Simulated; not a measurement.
# Neighbours in KSbF₆, shell by shell

KSbF₆, tetragonal, space group P4₂/mcm (No. 132); a = 5.263 Å and c = 9.881 Å. This is the relaxed structure, by PBEsol.

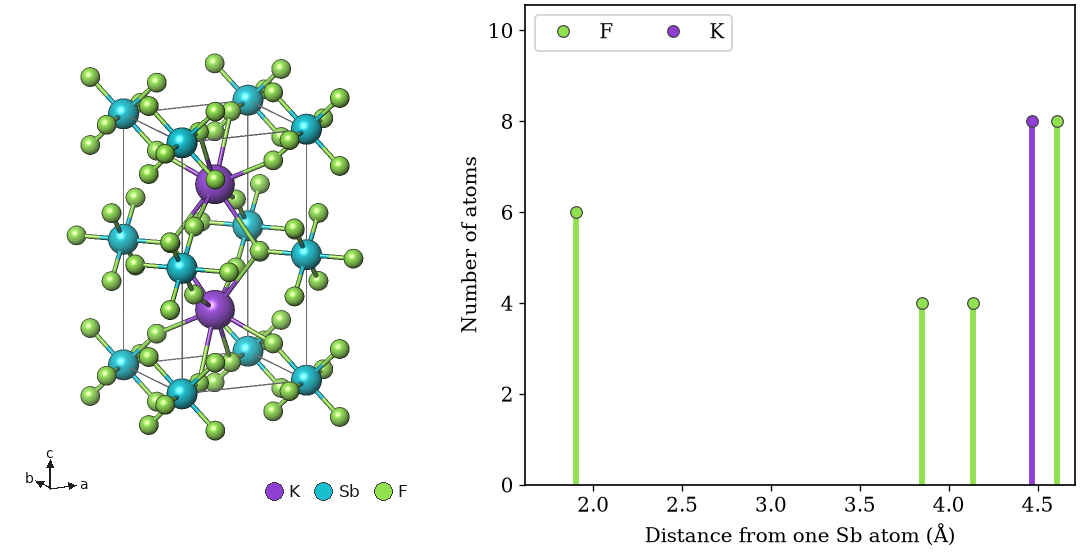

Counting outward from one Sb, the atoms come in shells: 6 F at 1.91 Å, 4 F at 3.85 Å, 4 F at 4.14 Å and 8 K at 4.47 Å. These are the distances at which a pair distribution function of the crystal peaks.

| distance (Å) | element | atoms |
| --- | --- | --- |
| 1.906 | F | 6 |
| 3.849 | F | 4 |
| 4.139 | F | 4 |
| 4.467 | K | 8 |
| 4.609 | F | 8 |

The run says nothing on whether this crystal structure is the stable one.

Run time: 62 s on 4 threads of Arm Neoverse V1, shared host (cell relaxation, PBEsol, KSbF6, 16 atoms, k-mesh 6×6×3, cutoff 420 eV).
